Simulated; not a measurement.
# How the atoms sit in Ni₂SiO₄

Ni₂SiO₄ in the cubic space group Fd3̄m, with a = 8.019 Å. The picture shows the structure after relaxing cell and atoms with PBEsol.

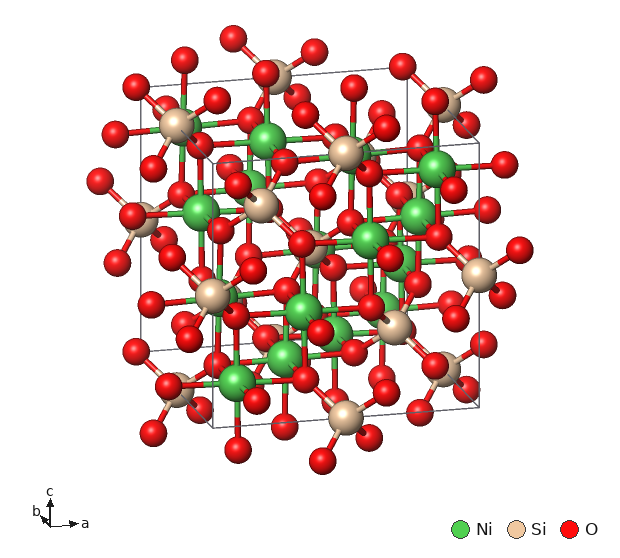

The frame is the conventional cell. Atoms beyond the cell are drawn where they complete the neighbours of those inside.

**By how many O atoms is Ni surrounded, and in which shape?** Six O, at the corners of an octahedron, 2.05 Å away.

**How many O atoms surround each Si, and how are they arranged?** Four O, at the corners of a regular tetrahedron, 1.66 Å away.

**And seen from O: to which atoms is it bound?** To three Ni and one Si.

Measured cost: 70 s on 4 threads of Arm Neoverse V1, shared host (cell relaxation, PBEsol, spin-polarised, SiNi2O4, 14 atoms, k-mesh 6×6×6, cutoff 420 eV).
